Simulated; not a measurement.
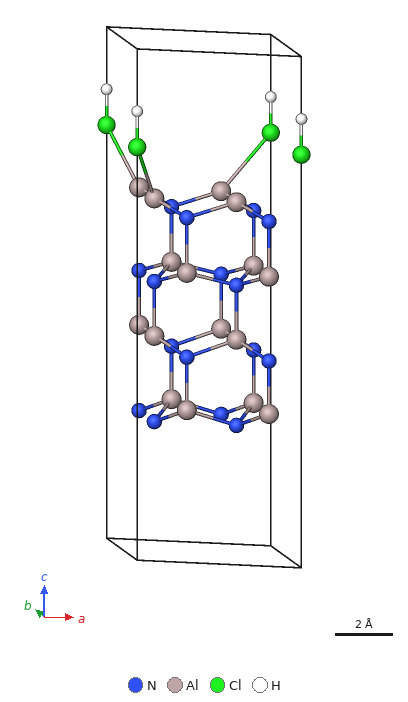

**Figure 1.** The input geometry (ball-and-stick view of the cell of the calculation, with the vacuum cut short, seen slightly off an axis). An atom can appear more than once, as a periodic image.

# Geometry relaxation of Al₁₆HN₁₆Cl (part 1 of 4)

The run: geometry relaxation of Al₁₆HN₁₆Cl (slab, 34 atoms in the cell). Method and program: DFT PBE+D3(BJ), scalar-relativistic, plane waves, PAW, no spin polarisation.

The structure derives from an entry of the Crystallography Open Database. The input holds or restrains some coordinates. Forces given for the steps count only the free coordinates. It belongs to a series of runs on one base structure; here: 1 HCl a cell, upright, over a hollow N-Al site.

The input
```yaml
crystal:
  lattice:
    - [6.2188310403, 0.0, 0.0]
    - [-3.1094155201, 5.3856656627, 0.0]
    - [0.0, 0.0, 27.3390460775]
  atoms:
    - { symbol: "N", position: [0.1666666667, 0.3333333333, 0.292621768] }
    - { symbol: "N", position: [0.1666666667, 0.8333333333, 0.292621768] }
    - { symbol: "N", position: [0.6666666667, 0.3333333333, 0.292621768] }
    - { symbol: "N", position: [0.6666666667, 0.8333333333, 0.292621768] }
    - { symbol: Al, position: [0.3333333333, 0.1666666667, 0.3141320004] }
    - { symbol: Al, position: [0.3333333333, 0.6666666667, 0.3141320004] }
    - { symbol: Al, position: [0.8333333333, 0.1666666667, 0.3141320004] }
    - { symbol: Al, position: [0.8333333333, 0.6666666667, 0.3141320004] }
    - { symbol: "N", position: [0.3333333333, 0.1666666667, 0.3836780644] }
    - { symbol: "N", position: [0.3333333333, 0.6666666667, 0.3836780644] }
    - { symbol: "N", position: [0.8333333333, 0.1666666667, 0.3836780644] }
    - { symbol: "N", position: [0.8333333333, 0.6666666667, 0.3836780644] }
    - { symbol: Al, position: [0.1666666667, 0.3333333333, 0.4051882968] }
    - { symbol: Al, position: [0.1666666667, 0.8333333333, 0.4051882968] }
    - { symbol: Al, position: [0.6666666667, 0.3333333333, 0.4051882968] }
    - { symbol: Al, position: [0.6666666667, 0.8333333333, 0.4051882968] }
    - { symbol: "N", position: [0.1666666667, 0.3333333333, 0.4766887825] }
    - { symbol: "N", position: [0.1666666667, 0.8333333333, 0.4766887825] }
    - { symbol: "N", position: [0.6666666667, 0.3333333333, 0.4766887825] }
    - { symbol: "N", position: [0.6666666667, 0.8333333333, 0.4766887825] }
    - { symbol: Al, position: [0.3333333333, 0.1666666667, 0.4944353287] }
    - { symbol: Al, position: [0.3333333333, 0.6666666667, 0.4944353287] }
    - { symbol: Al, position: [0.8333333333, 0.1666666667, 0.4944353287] }
    - { symbol: Al, position: [0.8333333333, 0.6666666667, 0.4944353287] }
    - { symbol: "N", position: [0.3333333333, 0.1666666667, 0.5668755605] }
    - { symbol: "N", position: [0.3333333333, 0.6666666667, 0.5668755605] }
    - { symbol: "N", position: [0.8333333333, 0.1666666667, 0.5668755605] }
    - { symbol: "N", position: [0.8333333333, 0.6666666667, 0.5668755605] }
    - { symbol: Al, position: [0.1666666667, 0.3333333333, 0.5857785758] }
    - { symbol: Al, position: [0.1666666667, 0.8333333333, 0.5857785758] }
    - { symbol: Al, position: [0.6666666667, 0.3333333333, 0.5857785758] }
    - { symbol: Al, position: [0.6666666667, 0.8333333333, 0.5857785758] }
    - { symbol: Cl, position: [0.0, 0.0, 0.6611286811] }
    - { symbol: H, position: [0.0, 0.0, 0.7080505816] }
basis:
  ecutwfc: 420
kpoints:
  mp_grid: { grid: [3, 3, 1] }
hamiltonian:
  xc: pbe
  dispersion: d3bj
scf:
  occupations: { method: gaussian, width: 0.05 }
output:
  forces: true
  eigenvalues: true
  write_density: true
  write_potential: true
  elf: true
  volumetric_format: npy
relax:
  adjacent_minimum: "off"
  f_tol: 0.04
  max_steps: 100
  constraints: [{ sites: [0, 1, 2, 3, 4, 5, 6, 7, 8, 9, 10, 11, 12, 13, 14, 15] }]
efield:
  axis: 3
  dipole_correction: true
  ramp_width: 0.04
```

Machine: 2 threads of Arm Neoverse V1, 24 GiB of memory available, shared host.

Launched with:
```bash
dft run input.yaml --threads 2 --pin off --max-ram 6144MiB --backend cpu --events-out ev --progress --plain --runs-dir out
```

Output
```
Engine: dft, aarch64-unknown-linux-gnu
Pseudopotentials: kind: paw
Pseudopotential: N, paw, valence charge 5, recommended cutoff 420 eV (normal), N.paw
Pseudopotential: Al, paw, valence charge 3, recommended cutoff 420 eV (normal), Al.paw
Pseudopotential: Cl, paw, valence charge 7, recommended cutoff 420 eV (normal), Cl.paw
Pseudopotential: H, paw, valence charge 1, recommended cutoff 420 eV (normal), H.paw
Functional definition: PBE
  parameter kappa = 0.804
  parameter beta = 0.06672455060314922
  exchange = pbe_x(kappa = kappa, mu = beta*pi^2/3)
  correlation = pbe_c(beta = beta)
Crystal: 34 atoms, lattice volume = 915.654 Å³
Basis set: ecut = 420 eV, 17869 PW (Γ), exchange–correlation on 90×90×384 points (8 copies of the dense FFT grid, shifted against one another)
Bands: 102, of which v1, the nominal top of the filled ones, is band 68 counted from 1 (67 counted from 0)
Symmetry: 6 space group operations
Space group: P3m1 (ITA 156), of the structure as read, at distance tolerance 9.7e-5 Å
k-points: 3 of 9 (time reversal used)
Non-local potential: N, projectors of the file, l = 0: 2, l = 1: 2, l = 2: 1
Non-local potential: Al, projectors of the file, l = 0: 2, l = 1: 2, l = 2: 1
Non-local potential: Cl, projectors of the file, l = 0: 2, l = 1: 2, l = 2: 2
Non-local potential: H, projectors of the file, l = 0: 2, l = 1: 1
PAW form: soft (Blöchl's): semilocal exchange-correlation on the pseudo side does not see the compensation charge
PAW one-centre angular grid: N, 110 points (default); XC on 64 Gauss nodes
PAW one-centre angular grid: Al, 110 points (default); XC on 64 Gauss nodes
PAW one-centre angular grid: Cl, 110 points (default); XC on 64 Gauss nodes
PAW one-centre angular grid: H, 110 points (default); XC on 64 Gauss nodes
Initial density: superposition of atomic densities (neutral atoms: chi_scale 0, normalization atom), corrected by the library's trained network
Initial wavefunctions: pseudopotential atomic-orbital guess
Functional: x = pbe(κ = 0.804, μ = 0.2195149727645171), c = pbe(β = 0.06672455060314922)
SCF iter   1: F=—  HF=-15876.453683 eV  |F-HF|=—  |Δ(HF+E_count)|=         —  Δρ=1.68e-2  dr2=5.24e1  ethr=1.77e-3  p=0.599 e·Å  D=1.18e-1 V/Å  ΔV_dip=-3.24 eV  dr2_dipole=3.23e1  V_vac-E_F(+/−)=4.04/7.27 eV  ⟨swp⟩=9.0  Hψ=1874  notcnv=0  defer=54
efield: sawtooth ramp at fractional position 0.9803 (placed from the atoms, in the widest stretch of the axis that holds none; the zero of the levels goes with the place), width 0.0400; the density the first Hamiltonian is built on has a dipole p = 0.599 e·Å; the dipole correction subtracts the counter field D = 1.18e-1 V/Å, which shifts the + side's vacuum level by -3.24 eV against the − side's; the planar-averaged density in the ramp window peaks in size at 8.3e-6 e/Å³
preconditioner: auto → LDOS  [insulator: Δε(μ)=0.280 eV  Ē_g=11.791 eV  σ=0.050 eV  W_gap=0.51  n_scr=94 (ndim 8)  ℏωp=14.3 eV  f_vac=0.537  D(μ)=5.36/eV (n_scr^D=8)  ε∞_Penn≈2.5  β→1.0]
SCF iter   2: F=—  HF=-15892.777186 eV  |F-HF|=—  |Δ(HF+E_count)|=    1.63e1  Δρ=7.52e-2  dr2=1.33e3  ethr=1.77e-3  p=1.691 e·Å  D=3.34e-1 V/Å  ΔV_dip=-9.13 eV  dr2_dipole=1.11e3  V_vac-E_F(+/−)=-0.92/8.22 eV  ⟨swp⟩=6.7  Hψ=686  notcnv=0  defer=77  recentre
SCF iter   3: F=—  HF=-15875.635917 eV  |F-HF|=—  |Δ(HF+E_count)|=    1.71e1  Δρ=6.72e-3  dr2=6.84e0  ethr=1.77e-3  p=0.714 e·Å  D=1.41e-1 V/Å  ΔV_dip=-3.86 eV  dr2_dipole=4.59e0  V_vac-E_F(+/−)=3.56/7.42 eV  ⟨swp⟩=4.0  Hψ=592  notcnv=0  defer=69
SCF iter   4: F=—  HF=-15875.504581 eV  |F-HF|=—  |Δ(HF+E_count)|=   1.31e-1  Δρ=5.55e-3  dr2=5.04e0  ethr=1.77e-3  p=0.644 e·Å  D=1.27e-1 V/Å  ΔV_dip=-3.48 eV  dr2_dipole=3.69e0  V_vac-E_F(+/−)=3.98/7.46 eV  ⟨swp⟩=1.0  Hψ=354  notcnv=0  defer=77
SCF iter   5: F=—  HF=-15875.346705 eV  |F-HF|=—  |Δ(HF+E_count)|=   1.58e-1  Δρ=4.89e-3  dr2=4.26e0  ethr=1.77e-3  p=0.646 e·Å  D=1.28e-1 V/Å  ΔV_dip=-3.49 eV  dr2_dipole=3.27e0  V_vac-E_F(+/−)=4.02/7.51 eV  ⟨swp⟩=1.7  Hψ=221  notcnv=0  defer=77
SCF iter   6: F=—  HF=-15875.226277 eV  |F-HF|=—  |Δ(HF+E_count)|=   1.20e-1  Δρ=5.80e-3  dr2=3.32e0  ethr=1.77e-3  p=0.761 e·Å  D=1.50e-1 V/Å  ΔV_dip=-4.11 eV  dr2_dipole=1.19e0  V_vac-E_F(+/−)=3.51/7.63 eV  ⟨swp⟩=1.3  Hψ=361  notcnv=0  defer=81
SCF iter   7: F=—  HF=-15875.213399 eV  |F-HF|=—  |Δ(HF+E_count)|=   1.29e-2  Δρ=4.62e-3  dr2=3.21e0  ethr=1.77e-3  p=0.794 e·Å  D=1.57e-1 V/Å  ΔV_dip=-4.29 eV  dr2_dipole=2.28e0  V_vac-E_F(+/−)=3.28/7.57 eV  ⟨swp⟩=2.0  Hψ=279  notcnv=0  defer=81
SCF iter   8: F=—  HF=-15875.178137 eV  |F-HF|=—  |Δ(HF+E_count)|=   3.53e-2  Δρ=2.45e-3  dr2=4.90e-1  ethr=1.77e-3  p=0.963 e·Å  D=1.90e-1 V/Å  ΔV_dip=-5.20 eV  dr2_dipole=2.53e-1  V_vac-E_F(+/−)=2.42/7.63 eV  ⟨swp⟩=2.0  Hψ=282  notcnv=0  defer=81
SCF iter   9: F=—  HF=-15875.167144 eV  |F-HF|=—  |Δ(HF+E_count)|=   1.10e-2  Δρ=2.11e-3  dr2=6.32e-1  ethr=3.60e-4  p=0.975 e·Å  D=1.93e-1 V/Å  ΔV_dip=-5.27 eV  dr2_dipole=3.98e-1  V_vac-E_F(+/−)=2.33/7.60 eV  ⟨swp⟩=5.0  Hψ=566  notcnv=0  defer=75
SCF iter  10: F=—  HF=-15875.166613 eV  |F-HF|=—  |Δ(HF+E_count)|=   5.31e-4  Δρ=2.31e-3  dr2=7.01e-1  ethr=3.60e-4  p=1.007 e·Å  D=1.99e-1 V/Å  ΔV_dip=-5.44 eV  dr2_dipole=4.27e-1  V_vac-E_F(+/−)=2.19/7.63 eV  ⟨swp⟩=2.0  Hψ=242  notcnv=0  defer=75
SCF iter  11: F=—  HF=-15875.168213 eV  |F-HF|=—  |Δ(HF+E_count)|=   1.60e-3  Δρ=2.69e-3  dr2=1.07e0  ethr=3.60e-4  p=1.008 e·Å  D=1.99e-1 V/Å  ΔV_dip=-5.45 eV  dr2_dipole=6.65e-1  V_vac-E_F(+/−)=2.20/7.64 eV  ⟨swp⟩=2.0  Hψ=237  notcnv=0  defer=75
SCF iter  12: F=—  HF=-15875.163229 eV  |F-HF|=—  |Δ(HF+E_count)|=   4.98e-3  Δρ=1.48e-3  dr2=2.57e-1  ethr=3.60e-4  p=0.993 e·Å  D=1.96e-1 V/Å  ΔV_dip=-5.36 eV  dr2_dipole=1.66e-1  V_vac-E_F(+/−)=2.29/7.65 eV  ⟨swp⟩=2.3  Hψ=244  notcnv=0  defer=75
SCF iter  13: F=—  HF=-15875.161911 eV  |F-HF|=—  |Δ(HF+E_count)|=   1.32e-3  Δρ=1.16e-3  dr2=1.42e-1  ethr=1.89e-4  p=0.996 e·Å  D=1.97e-1 V/Å  ΔV_dip=-5.38 eV  dr2_dipole=9.24e-2  V_vac-E_F(+/−)=2.28/7.67 eV  ⟨swp⟩=2.0  Hψ=281  notcnv=0  defer=76
SCF iter  14: F=—  HF=-15875.160634 eV  |F-HF|=—  |Δ(HF+E_count)|=   1.28e-3  Δρ=1.75e-4  dr2=4.30e-3  ethr=1.04e-4  p=1.006 e·Å  D=1.99e-1 V/Å  ΔV_dip=-5.44 eV  dr2_dipole=1.87e-3  V_vac-E_F(+/−)=2.24/7.68 eV  ⟨swp⟩=1.3  Hψ=231  notcnv=0  defer=76
SCF iter  15: F=—  HF=-15875.160341 eV  |F-HF|=—  |Δ(HF+E_count)|=   2.93e-4  Δρ=2.31e-4  dr2=2.26e-3  ethr=3.16e-6  p=1.002 e·Å  D=1.98e-1 V/Å  ΔV_dip=-5.41 eV  dr2_dipole=6.52e-4  V_vac-E_F(+/−)=2.26/7.68 eV  ⟨swp⟩=2.0  Hψ=328  notcnv=0  defer=76
SCF iter  16: F=—  HF=-15875.160389 eV  |F-HF|=—  |Δ(HF+E_count)|=   4.80e-5  Δρ=1.49e-4  dr2=6.07e-4  ethr=1.66e-6  p=1.001 e·Å  D=1.98e-1 V/Å  ΔV_dip=-5.41 eV  dr2_dipole=3.10e-5  V_vac-E_F(+/−)=2.26/7.67 eV  ⟨swp⟩=1.3  Hψ=231  notcnv=0  defer=76
SCF iter  17: F=—  HF=-15875.160422 eV  |F-HF|=—  |Δ(HF+E_count)|=   3.34e-5  Δρ=1.07e-4  dr2=4.61e-4  ethr=4.46e-7  p=1.001 e·Å  D=1.98e-1 V/Å  ΔV_dip=-5.41 eV  dr2_dipole=9.72e-5  V_vac-E_F(+/−)=2.27/7.67 eV  ⟨swp⟩=2.0  Hψ=248  notcnv=0  defer=76
SCF iter  18: F=—  HF=-15875.160444 eV  |F-HF|=—  |Δ(HF+E_count)|=   2.16e-5  Δρ=8.88e-5  dr2=1.44e-4  ethr=3.39e-7  p=1.000 e·Å  D=1.98e-1 V/Å  ΔV_dip=-5.40 eV  dr2_dipole=1.03e-5  V_vac-E_F(+/−)=2.27/7.67 eV  ⟨swp⟩=1.7  Hψ=277  notcnv=0  defer=76
SCF iter  19: F=-15875.160450 eV  HF=-15875.160459 eV  |F-HF|=9.80e-6  |Δ(HF+E_count)|=   1.54e-5  Δρ=4.43e-5  dr2=3.77e-5  ethr=2.94e-8  p=1.000 e·Å  D=1.98e-1 V/Å  ΔV_dip=-5.41 eV  dr2_dipole=9.66e-8  V_vac-E_F(+/−)=2.27/7.67 eV  ⟨swp⟩=36.3  Hψ=4565  notcnv=0
SCF 1 converged in 19 iterations: F = -15875.160450 eV  dr2 = 3.77e-5
  greatest PAW one-centre occupation: 0.913 electrons in one spin orbital (limit 2), on the Cl atom at site 32 (counted from 0), in its partial waves of l = 0
relax step   1: F+E_penalty+E_count = -15875.16044960 eV  Δ(F+E_penalty+E_count) = +0.000e0 eV  max|allowed force component| = 1.263e0 eV/Å  Δτ_max = 0.0000 Å  (19 SCF iters, dr2 threshold 4.00e-5 eV, accepted)
Initial density: handed on by an earlier stage of this run
Initial wavefunctions: those handed on with the density
SCF iter   1: F=—  HF=-15875.562662 eV  |F-HF|=—  |Δ(HF+E_count)|=         —  Δρ=1.37e-2  dr2=2.14e1  ethr=3.10e-3  p=1.000 e·Å  D=1.98e-1 V/Å  ΔV_dip=-5.41 eV  dr2_dipole=1.43e1  V_vac-E_F(+/−)=2.31/7.71 eV  ⟨swp⟩=5.0  Hψ=886  notcnv=0  defer=38
efield: sawtooth ramp at fractional position 0.9803 (handed on by an earlier solve), width 0.0400; the density the first Hamiltonian is built on has a dipole p = 1.000 e·Å; the dipole correction subtracts the counter field D = 1.98e-1 V/Å, which shifts the + side's vacuum level by -5.41 eV against the − side's; the planar-averaged density in the ramp window peaks in size at 7.0e-7 e/Å³
preconditioner: auto → LDOS  [metal: Δε(μ)=0.016 eV  Ē_g=11.298 eV  σ=0.050 eV  W_gap=0.18  n_scr=94 (ndim 8)  ℏωp=14.3 eV  f_vac=0.529  D(μ)=50.55/eV (n_scr^D=476)  β→1.0]
SCF iter   2: F=—  HF=-15875.415999 eV  |F-HF|=—  |Δ(HF+E_count)|=   1.47e-1  Δρ=5.23e-3  dr2=2.79e-1  ethr=3.10e-3  p=0.986 e·Å  D=1.95e-1 V/Å  ΔV_dip=-5.32 eV  dr2_dipole=7.96e-2  V_vac-E_F(+/−)=2.32/7.65 eV  ⟨swp⟩=2.0  Hψ=372  notcnv=0  defer=61
SCF iter   3: F=—  HF=-15875.460330 eV  |F-HF|=—  |Δ(HF+E_count)|=   4.43e-2  Δρ=3.42e-3  dr2=1.94e-1  ethr=2.05e-4  p=1.000 e·Å  D=1.98e-1 V/Å  ΔV_dip=-5.40 eV  dr2_dipole=4.93e-2  V_vac-E_F(+/−)=2.29/7.69 eV  ⟨swp⟩=3.0  Hψ=460  notcnv=0  defer=75
SCF iter   4: F=—  HF=-15875.444786 eV  |F-HF|=—  |Δ(HF+E_count)|=   1.55e-2  Δρ=8.40e-4  dr2=3.10e-2  ethr=1.42e-4  p=0.993 e·Å  D=1.96e-1 V/Å  ΔV_dip=-5.36 eV  dr2_dipole=1.43e-2  V_vac-E_F(+/−)=2.31/7.68 eV  ⟨swp⟩=2.0  Hψ=343  notcnv=0  defer=76
SCF iter   5: F=—  HF=-15875.445765 eV  |F-HF|=—  |Δ(HF+E_count)|=   9.79e-4  Δρ=3.08e-4  dr2=3.73e-3  ethr=2.28e-5  p=1.006 e·Å  D=1.99e-1 V/Å  ΔV_dip=-5.43 eV  dr2_dipole=1.56e-3  V_vac-E_F(+/−)=2.24/7.67 eV  ⟨swp⟩=2.0  Hψ=463  notcnv=0  defer=76
SCF iter   6: F=—  HF=-15875.446370 eV  |F-HF|=—  |Δ(HF+E_count)|=   6.05e-4  Δρ=1.96e-4  dr2=1.21e-3  ethr=2.74e-6  p=1.012 e·Å  D=2.00e-1 V/Å  ΔV_dip=-5.47 eV  dr2_dipole=5.67e-4  V_vac-E_F(+/−)=2.21/7.68 eV  ⟨swp⟩=2.0  Hψ=456  notcnv=0  defer=76
SCF iter   7: F=—  HF=-15875.446512 eV  |F-HF|=—  |Δ(HF+E_count)|=   1.42e-4  Δρ=1.20e-4  dr2=8.18e-4  ethr=8.87e-7  p=1.014 e·Å  D=2.00e-1 V/Å  ΔV_dip=-5.48 eV  dr2_dipole=5.61e-4  V_vac-E_F(+/−)=2.20/7.68 eV  ⟨swp⟩=2.0  Hψ=422  notcnv=0  defer=76
SCF iter   8: F=—  HF=-15875.446513 eV  |F-HF|=—  |Δ(HF+E_count)|=   3.54e-7  Δρ=7.77e-5  dr2=2.42e-4  ethr=6.02e-7  p=1.013 e·Å  D=2.00e-1 V/Å  ΔV_dip=-5.47 eV  dr2_dipole=1.38e-4  V_vac-E_F(+/−)=2.20/7.67 eV  ⟨swp⟩=2.0  Hψ=277  notcnv=0  defer=76
SCF iter   9: F=—  HF=-15875.446514 eV  |F-HF|=—  |Δ(HF+E_count)|=   1.69e-6  Δρ=5.03e-5  dr2=3.43e-4  ethr=1.78e-7  p=1.009 e·Å  D=1.99e-1 V/Å  ΔV_dip=-5.45 eV  dr2_dipole=1.82e-4  V_vac-E_F(+/−)=2.22/7.68 eV  ⟨swp⟩=2.0  Hψ=434  notcnv=0  defer=76
SCF iter  10: F=—  HF=-15875.446528 eV  |F-HF|=—  |Δ(HF+E_count)|=   1.40e-5  Δρ=4.27e-5  dr2=2.52e-4  ethr=1.78e-7  p=1.010 e·Å  D=2.00e-1 V/Å  ΔV_dip=-5.45 eV  dr2_dipole=1.33e-4  V_vac-E_F(+/−)=2.22/7.68 eV  ⟨swp⟩=1.0  Hψ=256  notcnv=0  defer=78
SCF iter  11: F=-15875.446525 eV  HF=-15875.446523 eV  |F-HF|=2.19e-6  |Δ(HF+E_count)|=   5.46e-6  Δρ=2.20e-5  dr2=8.24e-6  ethr=7.34e-8  p=1.010 e·Å  D=2.00e-1 V/Å  ΔV_dip=-5.46 eV  dr2_dipole=9.07e-8  V_vac-E_F(+/−)=2.22/7.68 eV  ⟨swp⟩=30.7  Hψ=3783  notcnv=0
SCF 2 converged in 11 iterations: F = -15875.446525 eV  dr2 = 8.24e-6
  greatest PAW one-centre occupation: 0.912 electrons in one spin orbital (limit 2), on the Cl atom at site 32 (counted from 0), in its partial waves of l = 0
relax step   2: F+E_penalty+E_count = -15875.44652515 eV  Δ(F+E_penalty+E_count) = -2.861e-1 eV  max|allowed force component| = 4.475e-1 eV/Å  Δτ_max = 0.1949 Å  (11 SCF iters, dr2 threshold 9.98e-5 eV, accepted)
[... from here on the SCF iterations and repeated set-up lines of each step are left out, up to the last step ...]
SCF 3 converged in 13 iterations: F = -15875.612301 eV  dr2 = 3.93e-6
relax step   3: F+E_penalty+E_count = -15875.61230119 eV  Δ(F+E_penalty+E_count) = -1.658e-1 eV  max|allowed force component| = 3.084e-1 eV/Å  Δτ_max = 0.1987 Å  (13 SCF iters, dr2 threshold 1.25e-5 eV, accepted)
SCF 4 converged in 11 iterations: F = -15875.684359 eV  dr2 = 1.07e-5
relax step   4: F+E_penalty+E_count = -15875.68435921 eV  Δ(F+E_penalty+E_count) = -7.206e-2 eV  max|allowed force component| = 2.286e-1 eV/Å  Δτ_max = 0.1948 Å  (11 SCF iters, dr2 threshold 1.19e-5 eV, accepted)
SCF 5 converged in 9 iterations: F = -15875.745361 eV  dr2 = 1.44e-5
relax step   5: F+E_penalty+E_count = -15875.74536061 eV  Δ(F+E_penalty+E_count) = -6.100e-2 eV  max|allowed force component| = 3.663e-1 eV/Å  Δτ_max = 0.1950 Å  (9 SCF iters, dr2 threshold 2.48e-5 eV, accepted)
SCF 6 converged in 13 iterations: F = -15875.802036 eV  dr2 = 4.81e-5
relax step   6: F+E_penalty+E_count = -15875.80203568 eV  Δ(F+E_penalty+E_count) = -5.668e-2 eV  max|allowed force component| = 3.478e-1 eV/Å  Δτ_max = 0.1951 Å  (13 SCF iters, dr2 threshold 7.37e-5 eV, accepted)
SCF 7 converged in 37 iterations: F = -15875.837758 eV  dr2 = 1.67e-6
relax step   7: F+E_penalty+E_count = -15875.83775818 eV  Δ(F+E_penalty+E_count) = -3.572e-2 eV  max|allowed force component| = 2.138e-1 eV/Å  Δτ_max = 0.1945 Å  (37 SCF iters, dr2 threshold 1.00e-4 eV, accepted)
SCF 8 converged in 17 iterations: F = -15875.772005 eV  dr2 = 1.19e-6
relax step   8: F+E_penalty+E_count = -15875.77200532 eV  Δ(F+E_penalty+E_count) = +6.575e-2 eV  max|allowed force component| = 5.598e-1 eV/Å  Δτ_max = 0.2000 Å  (17 SCF iters, dr2 threshold 1.73e-5 eV, rejected (line search))
SCF 9 converged in 20 iterations: F = -15875.855085 eV  dr2 = 3.35e-8
relax step   9: F+E_penalty+E_count = -15875.85508531 eV  Δ(F+E_penalty+E_count) = -1.733e-2 eV  max|allowed force component| = 8.090e-2 eV/Å  Δτ_max = 0.0885 Å  (20 SCF iters, accepted)
SCF 10 converged in 14 iterations: F = -15875.855772 eV  dr2 = 8.69e-8
relax step  10: F+E_penalty+E_count = -15875.85577188 eV  Δ(F+E_penalty+E_count) = -6.866e-4 eV  max|allowed force component| = 6.831e-2 eV/Å  Δτ_max = 0.0277 Å  (14 SCF iters, accepted)
SCF 11 converged in 8 iterations: F = -15875.856805 eV  dr2 = 5.37e-8
relax step  11: F+E_penalty+E_count = -15875.85680549 eV  Δ(F+E_penalty+E_count) = -1.034e-3 eV  max|allowed force component| = 2.406e-2 eV/Å  Δτ_max = 0.0310 Å  (8 SCF iters, accepted)
SCF 12 converged in 9 iterations: F = -15875.857288 eV  dr2 = 4.92e-8
relax step  12: F+E_penalty+E_count = -15875.85728773 eV  Δ(F+E_penalty+E_count) = -4.822e-4 eV  max|allowed force component| = 1.905e-2 eV/Å  Δτ_max = 0.0508 Å  (9 SCF iters, accepted)
```

Cost: the PBE+D3(BJ) relaxation behind this (34 atoms in its input) took 8.1 min of wall time on 2 threads of Arm Neoverse V1. The machine was shared with other jobs. The program was a development build.
